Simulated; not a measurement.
Run report: Si3N4, field-gradient calculation (part 1 of 2)

- system: Si3N4 (P31c, 28 atoms in the cell)
- method: DFT, PBE, plane-wave PAW, default files, scalar-relativistic, no spin polarisation

The structure derives from an entry of the Crystallography Open Database. Figures and captions count atoms from 1; the log counts them from 0 in places.

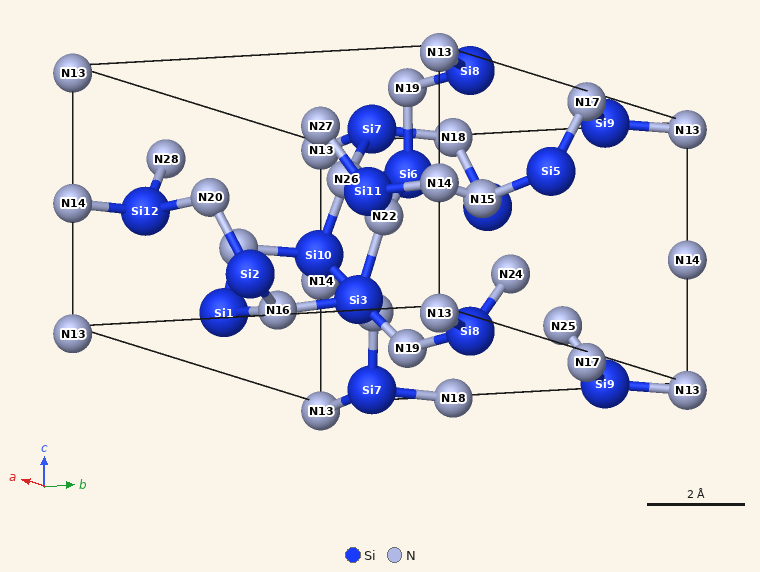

**Figure 1.** The input geometry (ball-and-stick view of the cell of the calculation, seen at an oblique angle; atoms are numbered from 1 in the order of the input). Near neighbours in the crystal (not all of them lie inside the picture): Si has 4 N at 1.64 to 1.93 Å; N has 3 Si at 1.64 to 1.93 Å.

Input file
```yaml
crystal:
  lattice:
    - [7.765, 0.0, 0.0]
    - [-3.8825, 6.7246872604, 0.0]
    - [0.0, 0.0, 5.6275]
  atoms:
    - { symbol: Si, position: [0.5106, 0.0815, 0.1904] }
    - { symbol: Si, position: [0.9185, 0.4291, 0.1904] }
    - { symbol: Si, position: [0.5709, 0.4894, 0.1904] }
    - { symbol: Si, position: [0.0815, 0.5106, 0.6904] }
    - { symbol: Si, position: [0.4291, 0.9185, 0.6904] }
    - { symbol: Si, position: [0.4894, 0.5709, 0.6904] }
    - { symbol: Si, position: [0.1658, 0.252, 0.9832] }
    - { symbol: Si, position: [0.748, 0.9138, 0.9832] }
    - { symbol: Si, position: [0.0862, 0.8342, 0.9832] }
    - { symbol: Si, position: [0.252, 0.1658, 0.4832] }
    - { symbol: Si, position: [0.9138, 0.748, 0.4832] }
    - { symbol: Si, position: [0.8342, 0.0862, 0.4832] }
    - { symbol: "N", position: [0.0, 0.0, 0.971] }
    - { symbol: "N", position: [0.0, 0.0, 0.471] }
    - { symbol: "N", position: [0.3333333333, 0.6666666667, 0.634] }
    - { symbol: "N", position: [0.6666666667, 0.3333333333, 0.134] }
    - { symbol: "N", position: [0.3488, 0.9617, 0.978] }
    - { symbol: "N", position: [0.0383, 0.3871, 0.978] }
    - { symbol: "N", position: [0.6129, 0.6512, 0.978] }
    - { symbol: "N", position: [0.9617, 0.3488, 0.478] }
    - { symbol: "N", position: [0.3871, 0.0383, 0.478] }
    - { symbol: "N", position: [0.6512, 0.6129, 0.478] }
    - { symbol: "N", position: [0.3092, 0.3546, 0.23] }
    - { symbol: "N", position: [0.6454, 0.9546, 0.23] }
    - { symbol: "N", position: [0.0454, 0.6908, 0.23] }
    - { symbol: "N", position: [0.3546, 0.3092, 0.73] }
    - { symbol: "N", position: [0.9546, 0.6454, 0.73] }
    - { symbol: "N", position: [0.6908, 0.0454, 0.73] }
kpoints:
  mp_grid: { grid: [4, 4, 5] }
scf:
  occupations: { method: fermi_dirac, width: 0.01 }
hamiltonian:
  xc: pbe
  pseudopotentials: { kind: paw }
output:
  forces: true
  stress: true
  populations: true
  efg:
    quadrupole_moments_barn: { "N": 0.02044 }
    contact_densities: true
```

Machine: 4 threads of Arm Neoverse V2, 24 GiB of memory available, shared host.

Launched with:
```bash
dft run input.yaml --threads 4 --pin off --max-ram 8192MiB --backend cpu --events-out ev --progress --plain --runs-dir out
```

Output
```
Engine: dft, aarch64-unknown-linux-gnu
Pseudopotentials: kind: paw
Pseudopotential: Si, paw, valence charge 4, recommended cutoff 420 eV (normal), Si.paw
Pseudopotential: N, paw, valence charge 5, recommended cutoff 420 eV (normal), N.paw
Functional definition: PBE
  parameter kappa = 0.804
  parameter beta = 0.06672455060314922
  exchange = pbe_x(kappa = kappa, mu = beta*pi^2/3)
  correlation = pbe_c(beta = beta)
Crystal: 28 atoms, lattice volume = 293.852 Å³
Basis set: ecut = 420 eV, 5689 PW (Γ), exchange–correlation on 108×108×80 points (8 copies of the dense FFT grid, shifted against one another)
Bands: 92, of which v1, the nominal top of the filled ones, is band 64 counted from 1 (63 counted from 0)
Symmetry: 6 space group operations
Space group: P31c (ITA 159), of the structure as read, at distance tolerance 6.6e-5 Å
k-points: 14 of 80 (time reversal used)
Non-local potential: Si, projectors of the file, l = 0: 2, l = 1: 2, l = 2: 2
Non-local potential: N, projectors of the file, l = 0: 2, l = 1: 2, l = 2: 1
PAW form: soft (Blöchl's): semilocal exchange-correlation on the pseudo side does not see the compensation charge
PAW one-centre angular grid: Si, 110 points (default); XC on 64 Gauss nodes
PAW one-centre angular grid: N, 110 points (default); XC on 64 Gauss nodes
Initial density: superposition of atomic densities (neutral atoms: chi_scale 0, normalization atom), corrected by the library's trained network
Initial wavefunctions: pseudopotential atomic-orbital guess
Functional: x = pbe(κ = 0.804, μ = 0.2195149727645171), c = pbe(β = 0.06672455060314922)
SCF iter   1: F=—  HF=-13798.059367 eV  |F-HF|=—  |Δ(HF+E_count)|=         —  Δρ=2.66e-3  dr2=1.44e-2  ethr=1.77e-3  ⟨swp⟩=6.5  Hψ=6071  notcnv=0  defer=183
preconditioner: auto → Resta (q_TF=auto, 2.375 Å⁻¹)  ε∞=4.2  [insulator: Δε(μ)=4.157 eV  Ē_g=13.766 eV  σ=0.010 eV  W_gap=1.00  n_scr=58 (ndim 8)  ℏωp=24.5 eV  f_vac=0.022  D(μ)=0.00/eV (n_scr^D=0)  ε∞_Penn≈4.2]
SCF iter   2: F=—  HF=-13798.062201 eV  |F-HF|=—  |Δ(HF+E_count)|=   2.83e-3  Δρ=1.38e-3  dr2=3.68e-3  ethr=1.12e-5  ⟨swp⟩=2.9  Hψ=2414  notcnv=0  defer=306
SCF iter   3: F=—  HF=-13798.063786 eV  |F-HF|=—  |Δ(HF+E_count)|=   1.58e-3  Δρ=4.46e-4  dr2=5.71e-4  ethr=2.88e-6  ⟨swp⟩=2.1  Hψ=1666  notcnv=0  defer=306
SCF iter   4: F=—  HF=-13798.063832 eV  |F-HF|=—  |Δ(HF+E_count)|=   4.61e-5  Δρ=1.15e-4  dr2=4.00e-5  ethr=4.46e-7  ⟨swp⟩=2.0  Hψ=1733  notcnv=0  defer=306
SCF iter   5: F=—  HF=-13798.063947 eV  |F-HF|=—  |Δ(HF+E_count)|=   1.15e-4  Δρ=4.06e-5  dr2=5.48e-6  ethr=3.13e-8  ⟨swp⟩=2.1  Hψ=1705  notcnv=0  defer=306
SCF iter   6: F=—  HF=-13798.063952 eV  |F-HF|=—  |Δ(HF+E_count)|=   5.29e-6  Δρ=1.44e-5  dr2=6.38e-7  ethr=4.28e-9  ⟨swp⟩=2.0  Hψ=1835  notcnv=0  defer=306
SCF iter   7: F=—  HF=-13798.063953 eV  |F-HF|=—  |Δ(HF+E_count)|=   2.57e-7  Δρ=6.54e-6  dr2=1.36e-7  ethr=7.81e-11  ⟨swp⟩=16.0  Hψ=7853  notcnv=0
SCF iter   8: F=-13798.063953 eV  HF=-13798.063953 eV  |F-HF|=1.20e-8  |Δ(HF+E_count)|=   6.01e-8  Δρ=1.34e-6  dr2=8.56e-9  ethr=7.81e-11  ⟨swp⟩=4.2  Hψ=4049  notcnv=0
SCF 1 converged in 8 iterations: F = -13798.063953 eV  dr2 = 8.56e-9
  greatest PAW one-centre occupation: 0.798 electrons in one spin orbital (limit 2), on the N atom at site 23 (counted from 0), in its partial waves of l = 0
```

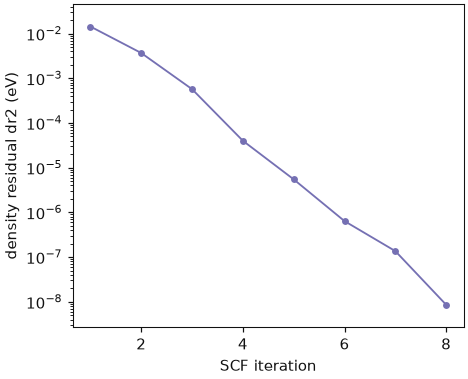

**Figure 2.** Convergence of the self-consistent field: density residual dr2 against the SCF iteration. The residual falls at every step.

```
SCF converged after 8 iterations
Free energy (F): -13798.063953 eV
Harris-Foulkes:  -13798.063953 eV  (|F-HF|=1.20e-8)
Internal energy: -13798.063953 eV  (E = F + TS)
E sigma→0 (E₀):  -13798.063953 eV
Fermi energy:    9.868946 eV
--- Per-component energies (eV) ---
  E_band       = 124.547712
  E_kinetic    = 2684.228033
  E_local      = -4046.775176  (includes V_loc(G=0)·N_el)
  E_nonlocal   = 1020.006508
  E_hartree    = 1315.464609
  E_xc         = -1650.232582
  E_vxc        = -1819.207477  (∫ρ·V_xc dr)
  E_paw        = -8197.588831  (= ΣΔE_a)
  E_vpaw       = -344.633488  (= ΣTr[D̂ρ^β])
  E_aug_tail   = 0.001670  (compensation charges beyond the density's cutoff)
  E_ewald      = -4923.168183
  E_smearing   = -0.000000  (= −TS)
  E_closure    = -0.000000  (closes the sum)
  Σ components = -13798.063953   (vs F -13798.063953, Δ=0.00e0)
--- Forces (eV/Å), atoms counted from 1 ---
  atom   1  Si     1.17807105    -0.60422178     2.16942479
  atom   2  Si    -0.06576412     1.32235035     2.16942479
  atom   3  Si    -1.11230694    -0.71812857     2.16942479
  atom   4  Si    -1.11230694     0.71812857     2.16942479
  atom   5  Si     1.17807105     0.60422178     2.16942479
  atom   6  Si    -0.06576412    -1.32235035     2.16942479
  atom   7  Si     0.79887785     1.56524026    -1.03999761
  atom   8  Si    -1.75497676    -0.09077162    -1.03999761
  atom   9  Si     0.95609891    -1.47446864    -1.03999761
  atom  10  Si     0.95609891     1.47446864    -1.03999761
  atom  11  Si     0.79887785    -1.56524026    -1.03999761
  atom  12  Si    -1.75497676     0.09077162    -1.03999761
  atom  13  N      0.00000000    -0.00000000     0.34849546
  atom  14  N      0.00000000    -0.00000000     0.34849546
  atom  15  N      0.00000000    -0.00000000     0.87865540
  atom  16  N      0.00000000    -0.00000000     0.87865540
  atom  17  N     -1.80992036    -1.66289214    -3.62757819
  atom  18  N      2.34506702    -0.73599094    -3.62757819
  atom  19  N     -0.53514666     2.39888308    -3.62757819
  atom  20  N     -0.53514666    -2.39888308    -3.62757819
  atom  21  N     -1.80992036     1.66289214    -3.62757819
  atom  22  N      2.34506702     0.73599094    -3.62757819
  atom  23  N      2.50476586    -2.83978242     2.08911341
  atom  24  N      1.20694078     3.58908207     2.08911341
  atom  25  N     -3.71170664    -0.74929966     2.08911341
  atom  26  N     -3.71170664     0.74929966     2.08911341
  atom  27  N      2.50476586     2.83978242     2.08911341
  atom  28  N      1.20694078    -3.58908207     2.08911341
  max |Σ_I F_I| component: 7.61e-5 eV/Å
--- Stress (GPa, compression-positive) ---
        0.881499       0.000000       0.000000
        0.000000       0.881499      -0.000000
        0.000000      -0.000000       3.694889
  P = ⅓ Tr σ = 1.8193 GPa (18.193 kbar)
```

Run time: the run behind this (28 atoms in its input) took 15 s (wall time) on 4 threads of Arm Neoverse V2. The machine was shared, so the time is rough. The program was a development build.
